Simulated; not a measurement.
# V_N in GaN (F-43m), charge −1

Wanted: the geometry of V_N at charge −1 in GaN (F-43m), and the states that it brings. We take a cell of 54 host atoms with 1 N taken out.

Calculated with an electronic-structure code; plane-wave PAW DFT, r2SCAN; relaxation and single points of a defect supercell at fixed charge in a uniform background.

## Step 1: The structure

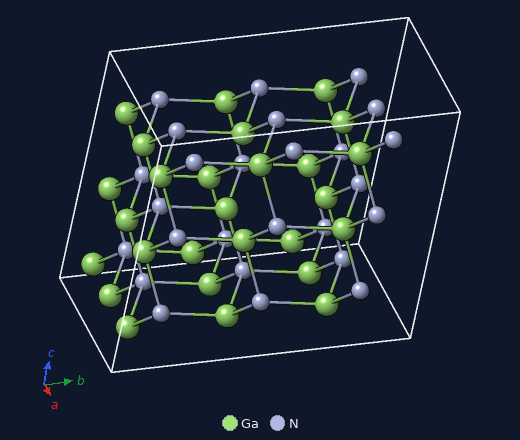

Start, viewed slightly off an axis; gallium green, nitrogen light blue.

The cell holds 53 atoms: 27 Ga and 26 N. Its edges and angles: a = 9.399 Å, b = 9.399 Å, c = 9.399 Å, α = 60.0°, β = 60.0°, γ = 60.0°. It derives from GaN (space group F-43m). Nearest the centre at fractional (0.417, 0.417, 0.417): Ga28 at 1.92 Å, Ga32 at 1.92 Å, Ga44 at 1.92 Å, Ga27 at 1.92 Å, N33 at 3.13 Å, N45 at 3.13 Å, N24 at 3.13 Å, N16 at 3.13 Å. The cell carries charge −1.

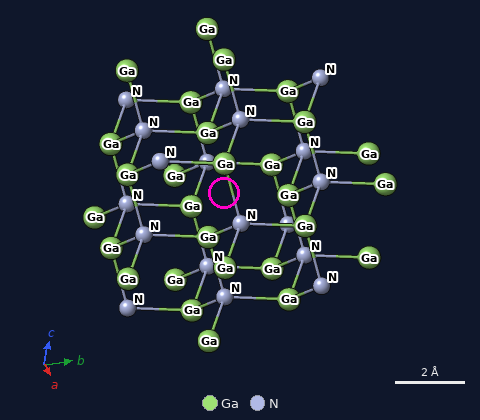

The atoms within 5 Å of the centre. A ring marks the centre wherever it is empty.

Coordinates:

```xyz
53
Lattice="0.0000 6.6461 6.6461 6.6461 0.0000 6.6461 6.6461 6.6461 0.0000" Properties=species:S:1:pos:R:3 pbc="T T T"
Ga    0.0000    0.0000    0.0000
N     1.1077    1.1077    1.1077
Ga    2.2154    2.2154    0.0000
N     3.3230    3.3230    1.1077
Ga    4.4307    4.4307    0.0000
N     5.5384    5.5384    1.1077
Ga    2.2154    0.0000    2.2154
N     3.3230    1.1077    3.3230
Ga    4.4307    2.2154    2.2154
N     5.5384    3.3230    3.3230
Ga    6.6461    4.4307    2.2154
N     7.7538    5.5384    3.3230
Ga    4.4307    0.0000    4.4307
N     5.5384    1.1077    5.5384
Ga    6.6461    2.2154    4.4307
N     7.7538    3.3230    5.5384
Ga    8.8614    4.4307    4.4307
N     9.9691    5.5384    5.5384
Ga    0.0000    2.2154    2.2154
N     1.1077    3.3230    3.3230
Ga    2.2154    4.4307    2.2154
N     3.3230    5.5384    3.3230
Ga    4.4307    6.6461    2.2154
N     5.5384    7.7538    3.3230
Ga    2.2154    2.2154    4.4307
N     3.3230    3.3230    5.5384
Ga    4.4307    4.4307    4.4307
Ga    6.6461    6.6461    4.4307
N     7.7538    7.7538    5.5384
Ga    4.4307    2.2154    6.6461
N     5.5384    3.3230    7.7538
Ga    6.6461    4.4307    6.6461
N     7.7538    5.5384    7.7538
Ga    8.8614    6.6461    6.6461
N     9.9691    7.7538    7.7538
Ga    0.0000    4.4307    4.4307
N     1.1077    5.5384    5.5384
Ga    2.2154    6.6461    4.4307
N     3.3230    7.7538    5.5384
Ga    4.4307    8.8614    4.4307
N     5.5384    9.9691    5.5384
Ga    2.2154    4.4307    6.6461
N     3.3230    5.5384    7.7538
Ga    4.4307    6.6461    6.6461
N     5.5384    7.7538    7.7538
Ga    6.6461    8.8614    6.6461
N     7.7538    9.9691    7.7538
Ga    4.4307    4.4307    8.8614
N     5.5384    5.5384    9.9691
Ga    6.6461    6.6461    8.8614
N     7.7538    7.7538    9.9691
Ga    8.8614    8.8614    8.8614
N     9.9691    9.9691    9.9691
```

Known beforehand: the electronic dielectric constant, 6.00, and the static one, 10.56, computed on the host (DFPT, PBEsol, on the r2SCAN cell), and a cell off the functional's own equilibrium shifts the ionic part.

The relaxed host is scaled by −1.5 % along all axes; the dielectric constants are those of the unstrained host.

The cell's shortest repeat is 9.4 Å.

Spin is on, and the cell's moment is fixed at 2 μB.

## Step 2: Geometry, r2SCAN

Random displacements of about 0.05 Å break the site symmetry at the start, so that the relaxation can reach a distorted minimum if there is one. Forces are taken on a 2×2×2 shifted mesh. The cell holds 1 electron more than the neutral one, with a uniform background that keeps it neutral on the whole. The moment is locked at 2 μB to get this spin state; other moments, where tried, are runs of their own.

Input file qm1_M2.relax/input.yaml:

```yaml
crystal:
  lattice:
    - [0.0, 2.21536049, 2.21536049]
    - [2.21536049, 0.0, 2.21536049]
    - [2.21536049, 2.21536049, 0.0]
  atoms:
    - { symbol: Ga, position: [0.0, 0.0, 0.0] }
    - { symbol: "N", position: [0.25, 0.25, 0.25] }
  supercell: [3, 3, 3]
  defects: [{ vacancy: 27 }]
total_charge: -1
basis:
  ecutwfc: 500
  xc_grid: 2
hamiltonian:
  xc: r2scan
  pseudopotentials: { kind: paw, paw: { folder: soft_1 } }
kpoints:
  mp_grid: { grid: [2, 2, 2], shift: [0.5, 0.5, 0.5] }
magnetization:
  spin_polarized: true
  initial_magnetization: 2
  spin_locking: { lock_magnetization: hard }
scf:
  occupations: { method: fixed }
  max_iter: 80
output:
  forces: true
  charged_corrections: { epsilon: 6.0, static_epsilon: 10.56 }
relax:
  f_tol: 0.02
  max_steps: 80
  random_displacement: { amplitude: 0.05, seed: 5498 }
checkpoint:
  write: "../qm1_M2.relax.run"
  compress: false
  write_wavefunctions: true
  write_every: 100000
```

Launch:

```console
dft run input.yaml --threads 8 --pin off --max-ram 15073MiB --backend cpu --events-out ev --progress --plain --runs-dir out
```

Numbers of over 12 decimals in the logs are rounded to 6 here.

The log of the run:

```text
[... repeated set-up lines and file paths are left out, and long positions are rounded to six places ...]
Warning: This run holds its total moment fixed (magnetization.spin_locking.lock_magnetization: hard) and mixes its density by anderson or broyden (scf.mixing.algorithm, typed or taken by auto). [...]
Engine: dft, aarch64-unknown-linux-gnu
Pseudopotentials: kind: paw
Pseudopotential: Ga, paw, valence charge 13, recommended cutoff 500 eV (meta_gga), soft_1/Ga.paw
Pseudopotential: N, paw, valence charge 5, recommended cutoff 500 eV (meta_gga), soft_1/N.paw
Functional definition: r2SCAN
  parameter k0 = 0.174
  parameter k1 = 0.065
  parameter a1 = 4.9479
  exchange = r2scan_x(k0 = k0, k1 = k1, a1 = a1)
  correlation = r2scan_c
Crystal: 53 atoms, lattice volume = 587.120 Å³
Basis set: ecut = 500 eV, 15009 PW (Γ), exchange–correlation on 144×144×144 points (8 copies of the dense FFT grid, shifted against one another)
Bands: 295, of which v1, the nominal top of the filled ones, is band 241 counted from 1 (240 counted from 0)
Symmetry: 1 space group operations
k-points: 4 of 8 (time reversal used)
Non-local potential: Ga, projectors of the file, l = 0: 2, l = 1: 2, l = 2: 3, l = 3: 1
Non-local potential: N, projectors of the file, l = 0: 2, l = 1: 2, l = 2: 1
PAW form: soft (Blöchl's): semilocal exchange-correlation on the pseudo side does not see the compensation charge
PAW frozen core: Ga, regenerated for the run's functional (the file was generated under x = pbe(κ = 0.804, μ = 0.219515), c = pbe(β = 0.066725))
PAW frozen core: N, regenerated for the run's functional (the file was generated under x = pbe(κ = 0.804, μ = 0.219515), c = pbe(β = 0.066725))
PAW one-centre angular grid: Ga, 590 points (default); XC on 160 Gauss nodes
PAW one-centre angular grid: N, 302 points (default); XC on 160 Gauss nodes
Initial density: superposition of atomic densities (chi_scale 0.1, normalization cell, long waves kept (reshape's long-wave potential 0.21 eV rms))
Starting moments: Σ|m| = 2 μB on 53 of 53 sites
Initial wavefunctions: pseudopotential atomic-orbital guess
Functional: x = r2scan, c = r2scan; τ floored in thin density (d = 2e-4 eV/Å³)
SCF iter   1: F=—  HF=-112368.255959 eV  |F-HF|=—  |Δ(HF+E_count)|=         —  Δρ=5.83e-2 (↑5.39e-2 ↓5.83e-2)  dr2=6.43e1  dr2_τ=2.09e0  dr2_m=1.65e-1  M=2.000 μB ∫|m|=2.038 μB  β_m=1.20  ethr=3.10e-3  ⟨swp⟩=4.0  Hψ=6254  notcnv=0  defer=406
preconditioner: auto → Resta (q_TF=auto, 2.640 Å⁻¹)  ε∞=4.5  [insulator: Δε(μ)=0.011 eV  Ē_g=17.955 eV  n_scr=168 (ndim 8)  ℏωp=33.6 eV  f_vac=0.000  ε∞_Penn≈4.5]
spin=Collinear: Resta preconditioning applied to the charge; magnetization (m = ρ↑ − ρ↓) channel mixes plain (no charge-response kernel on spin).
SCF iter   2: F=—  HF=-112358.797738 eV  |F-HF|=—  |Δ(HF+E_count)|=    9.46e0  Δρ=3.60e-2 (↑3.60e-2 ↓3.50e-2)  dr2=2.34e1  dr2_τ=9.42e-2  dr2_m=6.87e-3  M=2.000 μB ∫|m|=2.191 μB  β_m=1.20  ethr=3.10e-3  ⟨swp⟩=2.0  Hψ=4488  notcnv=0  defer=397  κ⁻¹=1.0e0(r=1)
SCF iter   3: F=—  HF=-112357.251167 eV  |F-HF|=—  |Δ(HF+E_count)|=    1.55e0  Δρ=1.75e-2 (↑1.63e-2 ↓1.75e-2)  dr2=4.03e0  dr2_τ=2.09e-2  dr2_m=6.89e-3  M=2.000 μB ∫|m|=2.205 μB  β_m=1.20  ethr=3.10e-3  ⟨swp⟩=2.1  Hψ=3652  notcnv=0  defer=398  κ⁻¹=8.8e-2(r=2)
SCF iter   4: F=—  HF=-112357.445506 eV  |F-HF|=—  |Δ(HF+E_count)|=   1.94e-1  Δρ=9.64e-3 (↑9.64e-3 ↓9.31e-3)  dr2=1.18e0  dr2_τ=1.10e-2  dr2_m=3.33e-3  M=2.000 μB ∫|m|=2.147 μB  β_m=1.20  ethr=8.36e-4  ⟨swp⟩=2.4  Hψ=2779  notcnv=0  defer=414  κ⁻¹=1.4e-2(r=3)
SCF iter   5: F=—  HF=-112357.439486 eV  |F-HF|=—  |Δ(HF+E_count)|=   6.02e-3  Δρ=2.49e-3 (↑2.49e-3 ↓2.32e-3)  dr2=1.18e-1  dr2_τ=9.04e-4  dr2_m=2.63e-3  M=2.000 μB ∫|m|=2.124 μB  β_m=1.20  ethr=2.44e-4  ⟨swp⟩=2.2  Hψ=2621  notcnv=0  defer=415  κ⁻¹=1.7e-3(r=4)
SCF iter   6: F=—  HF=-112357.464390 eV  |F-HF|=—  |Δ(HF+E_count)|=   2.49e-2  Δρ=1.61e-3 (↑1.48e-3 ↓1.61e-3)  dr2=4.63e-2  dr2_τ=2.05e-4  dr2_m=7.61e-4  M=2.000 μB ∫|m|=2.136 μB  β_m=1.20  ethr=2.45e-5  ⟨swp⟩=3.0  Hψ=2626  notcnv=0  defer=416  κ⁻¹=6.7e-4(r=5)
SCF iter   7: F=—  HF=-112357.479300 eV  |F-HF|=—  |Δ(HF+E_count)|=   1.49e-2  Δρ=1.07e-3 (↑1.07e-3 ↓9.81e-4)  dr2=1.98e-2  dr2_τ=6.91e-5  dr2_m=1.06e-4  M=2.000 μB ∫|m|=2.139 μB  β_m=1.20  ethr=9.60e-6  ⟨swp⟩=3.1  Hψ=3048  notcnv=0  defer=416  κ⁻¹=1.1e-4(r=6)
SCF iter   8: F=—  HF=-112357.483424 eV  |F-HF|=—  |Δ(HF+E_count)|=   4.12e-3  Δρ=4.62e-4 (↑4.04e-4 ↓4.62e-4)  dr2=3.92e-3  dr2_τ=2.06e-5  dr2_m=1.09e-4  M=2.000 μB ∫|m|=2.137 μB  β_m=1.20  ethr=4.10e-6  ⟨swp⟩=3.4  Hψ=3902  notcnv=0  defer=416  κ⁻¹=3.7e-5(r=7)
SCF iter   9: F=—  HF=-112357.485061 eV  |F-HF|=—  |Δ(HF+E_count)|=   1.64e-3  Δρ=2.63e-4 (↑2.63e-4 ↓2.10e-4)  dr2=9.18e-4  dr2_τ=5.30e-6  dr2_m=7.80e-5  M=2.000 μB ∫|m|=2.136 μB  β_m=1.20  ethr=8.14e-7  ⟨swp⟩=2.0  Hψ=3688  notcnv=0  defer=416  κ⁻¹=1.8e-5(r=8)
SCF iter  10: F=—  HF=-112357.485624 eV  |F-HF|=—  |Δ(HF+E_count)|=   5.63e-4  Δρ=2.16e-4 (↑2.16e-4 ↓1.59e-4)  dr2=6.40e-4  dr2_τ=2.53e-6  dr2_m=3.16e-5  M=2.000 μB ∫|m|=2.136 μB  β_m=1.20  ethr=1.91e-7  ⟨swp⟩=2.9  Hψ=3474  notcnv=0  defer=416  κ⁻¹=6.8e-6(r=8)
SCF iter  11: F=—  HF=-112357.485806 eV  |F-HF|=—  |Δ(HF+E_count)|=   1.81e-4  Δρ=1.25e-4 (↑1.25e-4 ↓1.10e-4)  dr2=2.39e-4  dr2_τ=8.15e-7  dr2_m=4.46e-6  M=2.000 μB ∫|m|=2.136 μB  β_m=1.20  ethr=1.33e-7  ⟨swp⟩=3.0  Hψ=3642  notcnv=0  defer=416  κ⁻¹=1.2e-5(r=8)
SCF iter  12: F=—  HF=-112357.485821 eV  |F-HF|=—  |Δ(HF+E_count)|=   1.53e-5  Δρ=5.10e-5 (↑5.10e-5 ↓4.91e-5)  dr2=4.06e-5  dr2_τ=1.69e-7  dr2_m=1.55e-6  M=2.000 μB ∫|m|=2.135 μB  β_m=1.20  ethr=4.97e-8  ⟨swp⟩=2.8  Hψ=3496  notcnv=0  defer=416  κ⁻¹=9.9e-6(r=8)
SCF iter  13: F=—  HF=-112357.485832 eV  |F-HF|=—  |Δ(HF+E_count)|=   1.04e-5  Δρ=2.34e-5 (↑2.34e-5 ↓2.34e-5)  dr2=9.11e-6  dr2_τ=5.51e-8  dr2_m=5.25e-7  M=2.000 μB ∫|m|=2.135 μB  β_m=1.20  ethr=2.07e-9  ⟨swp⟩=2.0  Hψ=6613  notcnv=0  κ⁻¹=1.3e-4(r=8)
SCF iter  14: F=—  HF=-112357.485838 eV  |F-HF|=—  |Δ(HF+E_count)|=   6.52e-6  Δρ=1.01e-5 (↑1.01e-5 ↓9.35e-6)  dr2=1.36e-6  dr2_τ=1.25e-8  dr2_m=8.23e-8  M=2.000 μB ∫|m|=2.136 μB  β_m=1.20  ethr=1.89e-9  ⟨swp⟩=3.9  Hψ=5777  notcnv=0  κ⁻¹=6.0e-5(r=8)
SCF iter  15: F=-112357.485840 eV  HF=-112357.485840 eV  |F-HF|=7.56e-7  |Δ(HF+E_count)|=   1.65e-6  Δρ=7.08e-6 (↑7.08e-6 ↓6.34e-6)  dr2=5.69e-7  dr2_τ=3.43e-9  dr2_m=9.66e-9  M=2.000 μB ∫|m|=2.136 μB  ethr=2.83e-10  ⟨swp⟩=3.0  Hψ=4934  notcnv=0
SCF 1 converged in 15 iterations: F = -112357.485840 eV  dr2 = 5.69e-7
  greatest PAW one-centre occupation: 0.994 electrons in one spin orbital (limit 2), on the Ga atom at site 6 (counted from 0), in its partial waves of l = 2
[...]
SCF iter   7: F=—  HF=-112359.662696 eV  |F-HF|=—  |Δ(HF+E_count)|=   2.15e-5  Δρ=2.66e-5 (↑2.66e-5 ↓2.49e-5)  dr2=1.13e-5  dr2_τ=7.22e-8  dr2_m=3.29e-7  M=2.000 μB ∫|m|=2.182 μB  β_m=1.20  ethr=4.46e-8  ⟨swp⟩=2.0  Hψ=3449  notcnv=0  defer=396  κ⁻¹=9.5e-5(r=6)
SCF iter   8: F=—  HF=-112359.662681 eV  |F-HF|=—  |Δ(HF+E_count)|=   1.58e-5  Δρ=1.33e-5 (↑1.33e-5 ↓1.30e-5)  dr2=2.30e-6  dr2_τ=1.66e-8  dr2_m=1.94e-8  M=2.000 μB ∫|m|=2.182 μB  β_m=1.20  ethr=2.34e-9  ⟨swp⟩=2.0  Hψ=3742  notcnv=0  defer=396  κ⁻¹=9.8e-6(r=7)
SCF iter   9: F=—  HF=-112359.662689 eV  |F-HF|=—  |Δ(HF+E_count)|=   8.61e-6  Δρ=7.52e-6 (↑7.37e-6 ↓7.52e-6)  dr2=7.54e-7  dr2_τ=5.21e-9  dr2_m=6.90e-9  M=2.000 μB ∫|m|=2.182 μB  β_m=1.20  ethr=4.76e-10  ⟨swp⟩=2.0  Hψ=3749  notcnv=0  defer=396  κ⁻¹=1.8e-6(r=8)
SCF iter  10: F=—  HF=-112359.662692 eV  |F-HF|=—  |Δ(HF+E_count)|=   2.74e-6  Δρ=2.87e-6 (↑2.87e-6 ↓2.84e-6)  dr2=1.33e-7  dr2_τ=9.05e-10  dr2_m=1.82e-9  M=2.000 μB ∫|m|=2.182 μB  β_m=1.20  ethr=1.56e-10  ⟨swp⟩=2.0  Hψ=3889  notcnv=0  defer=396  κ⁻¹=2.5e-6(r=8)
SCF iter  11: F=—  HF=-112359.662692 eV  |F-HF|=—  |Δ(HF+E_count)|=   2.19e-8  Δρ=1.47e-6 (↑1.47e-6 ↓1.35e-6)  dr2=2.42e-8  dr2_τ=1.12e-10  dr2_m=6.11e-10  M=2.000 μB ∫|m|=2.182 μB  β_m=1.20  ethr=2.07e-11  ⟨swp⟩=3.5  Hψ=6256  notcnv=0  κ⁻¹=1.4e-6(r=8)
SCF iter  12: F=-112359.662692 eV  HF=-112359.662692 eV  |F-HF|=3.64e-8  |Δ(HF+E_count)|=   3.74e-8  Δρ=8.23e-7 (↑7.85e-7 ↓8.23e-7)  dr2=6.85e-9  dr2_τ=3.40e-11  dr2_m=4.92e-11  M=2.000 μB ∫|m|=2.182 μB  ethr=5.03e-12  ⟨swp⟩=3.0  Hψ=5125  notcnv=0
SCF 8 converged in 12 iterations: F = -112359.662692 eV  dr2 = 6.85e-9
relax step   8: F+E_penalty+E_count = -112359.66269209 eV  Δ(F+E_penalty+E_count) = -1.681e-3 eV  max|allowed force component| = 9.420e-3 eV/Å  Δτ_max = 0.0100 Å  (12 SCF iters, accepted)
NSCF: frozen V_eff on 4 k-points
the band table was solved once a step of the walk had ended and its energy, with any forces and stress, was formed, with the checks that follow a solve (9016 applications of the Hamiltonian). They found nothing against the state; [...]
iter 1 solved again at ethr=1.42e-12 eV; its pass at ethr=3.10e-3 eV (dr2=6.85e-9 eV) is discarded
SCF iter   1: F=—  HF=-112359.662692 eV  |F-HF|=—  |Δ(HF+E_count)|=         —  Δρ=8.24e-7 (↑7.85e-7 ↓8.24e-7)  dr2=6.84e-9  dr2_τ=3.41e-11  dr2_m=4.93e-11  M=2.000 μB ∫|m|=2.182 μB  β_m=1.20  ethr=1.42e-12  ⟨swp⟩=2.0  Hψ=8257  notcnv=0
SCF iter   2: F=-112359.662692 eV  HF=-112359.662692 eV  |F-HF|=2.01e-8  |Δ(HF+E_count)|=   1.97e-8  Δρ=6.44e-7 (↑6.44e-7 ↓6.39e-7)  dr2=4.12e-9  dr2_τ=1.49e-11  dr2_m=2.81e-12  M=2.000 μB ∫|m|=2.182 μB  ethr=1.42e-12  ⟨swp⟩=3.0  Hψ=4344  notcnv=0
SCF 9 converged in 2 iterations: F = -112359.662692 eV  dr2 = 4.12e-9
NSCF: frozen V_eff on 4 k-points
the band table was solved once a step of the walk had ended and its energy, with any forces and stress, was formed, with the checks that follow a solve (7014 applications of the Hamiltonian). They found nothing against the state; [...]
SCF converged after 2 iterations
Stability not checked: this state was not tested for a lower state beside it, because the mixer in use, unlike msr1, does not test its closes by its own steps (another_mixer; see scf.mixing.algorithm and scf.lower_state_search)
Magnetization: 2.0000 μB (242.0000 up, 240.0000 down)
Absolute magnetization: 2.1548 μB (∫|ρ↑−ρ↓|, with the PAW one-centre terms)
Spin contamination: 0.0102 ħ² per cell (⟨S²⟩ above its minimum at these occupations)
Per-site moments (μB) at R_I (Å): [(0.000163105, 0.791070), (0.00287273, 0.790587), (0.00445666, 0.791324), [... 50 left out ...]
Free energy (F): -112359.662692 eV
Harris-Foulkes:  -112359.662692 eV  (|F-HF|=2.01e-8)
Internal energy: -112359.662692 eV  (E = F + TS)
E sigma→0 (E₀):  -112359.662692 eV
Fermi energy:    12.728891 (↑ 12.728891, ↓ 9.857095) eV
--- Per-component energies (eV) ---
  E_band       = -174.285991
  E_kinetic    = 6424.784173
  E_local      = -37152.645644  (includes V_loc(G=0)·N_el)
  E_nonlocal   = -1469.391986
  E_hartree    = 23861.531032
  E_xc         = -3096.838866
  E_vxc        = -3736.804890  (∫ρ·V_xc dr)
  E_paw        = -57679.769516  (= ΣΔE_a)
  E_vpaw       = -12166.912929  (= ΣTr[D̂ρ^β])
  E_aug_tail   = 0.000313  (compensation charges beyond the density's cutoff)
  E_vtau       = 203.624388  (kinetic-family band-sum trace: ∫τ·v_τ [+ j·A + Jᵃ·Aᵃ] dr)
  E_ewald      = -43228.930749
  E_core_change = -18.401449  (= ΣΔE_core)
  E_smearing   = -0.000000  (= −TS)
  E_closure    = 0.000000  (closes the sum)
  E_deformation_potential = -18.739203  (in the stress; not in F)
  Σ components = -112359.662692   (vs F -112359.662692, Δ=0.00e0)
--- Forces (eV/Å), atoms counted from 1 ---
  atom   1  Ga     0.00409368     0.00238717     0.00384793
  atom   2  N     -0.00474527     0.00146094    -0.00398038
  [... 9 atoms left out ...]
  atom  12  N      0.00160082    -0.00224073     0.00456785
  [... 3 atoms left out ...]
  atom  16  N     -0.00258997     0.00201290     0.00112380
  [... 10 atoms left out ...]
  atom  27  Ga    -0.00048402     0.00105402     0.00930008
  atom  28  Ga     0.00369753     0.00532886     0.00944067
  atom  29  N      0.00379389     0.00023909    -0.00132256
  [... 2 atoms left out ...]
  atom  32  Ga     0.00445104    -0.00615092    -0.00361821
  atom  33  N      0.00067750    -0.00774235    -0.00085682
  [... 5 atoms left out ...]
  atom  39  N     -0.00448562     0.00606404    -0.00342547
  [... 4 atoms left out ...]
  atom  44  Ga     0.00131707    -0.00159239    -0.00766834
  atom  45  N      0.00078339    -0.00375862     0.00400474
  [... 8 atoms left out ...]
  max |Σ_I F_I| component: 1.39e-3 eV/Å
--- Charged-cell corrections in eV (Makov–Payne, q = -1.000 e, ε = 10.560) ---
  F (periodic)     = -112359.662692  (uncorrected; the corrections below are reported, never added to it)
  E_corr1          = +0.235174  (monopole, q²α_M/2εL)
  F Makov-Payne    = -112359.427519  (F + E_corr1; no measured alignment; for a localised charge, not one spread in a band: unchecked)
  no potential alignment in this run, which stands beside a crystal: run the host's input off dft write-host-input, and read the two finished runs by dft place-levels (neither reads a slab, a wire or a sheet, whose cell leaves a vacuum)
--- Band table (eV; the first three rows and the last of 8) ---
  k-point 0 ↑: bands = ["-7.0452", "-6.5286", "-6.3224", "-6.3133", [... 287 left out ...] "19.7764", "20.0769", "20.1419", "20.1862"]
  k-point 1 ↑: bands = ["-6.8507", "-6.6664", "-6.5086", "-6.3983", [... 287 left out ...] "19.6701", "19.7432", "19.8138", "19.9648"]
  [... further k-points left out ...]
--- Relaxed structure (8 steps of the walk, 6 accepted, 0 SCFs on fresh bases) ---
  F+E_penalty+E_count = -112359.66269209 eV   max|allowed force component| = 9.420e-3 eV/Å
  atoms:
    - { symbol: Ga, position: [2.8357584841494054e-5, -0.000149, 0.000629] }
    - { symbol: N, position: [0.083462, 0.082968, 0.084040] }
    [... 9 atoms left out ...]
    - { symbol: N, position: [0.075441, 0.418881, 0.753901] }
    [... 3 atoms left out ...]
    - { symbol: N, position: [0.088317, 0.748477, 0.415768] }
    [... 10 atoms left out ...]
    - { symbol: Ga, position: [0.346240, 0.327545, 0.347168] }
    - { symbol: Ga, position: [0.326923, 0.346844, 0.646768] }
    - { symbol: N, position: [0.414450, 0.415187, 0.749323] }
    [... 2 atoms left out ...]
    - { symbol: Ga, position: [0.346874, 0.645313, 0.347464] }
    - { symbol: N, position: [0.418917, 0.752774, 0.419495] }
    [... 5 atoms left out ...]
    - { symbol: N, position: [0.748593, 0.088491, 0.414974] }
    [... 4 atoms left out ...]
    - { symbol: Ga, position: [0.646478, 0.346856, 0.327577] }
    - { symbol: N, position: [0.748838, 0.415234, 0.415108] }
    [... 8 atoms left out ...]
```

It took 11 min on 8 threads of Arm Neoverse V1, shared host; peak memory 9.3 GiB; 81 min of CPU time.

(Continued in part 2 of 2.)

[Logs are printed without paths, hosts, clocks, repeated set-up lines and the standing remarks that a program may print on its own settings, such as how far it seeks lower states.]

[Hosts, paths, dates, database ids (printed as entryN), source tags and the programs' standing remarks are cut or masked in the printed files.]

[A defect's name tells the site on which it was built; relaxed atoms can leave that site.]

[For some hosts the program warned that the k-mesh of the response run may be too coarse for force constants and the static dielectric constant; such warnings are not shown here.]
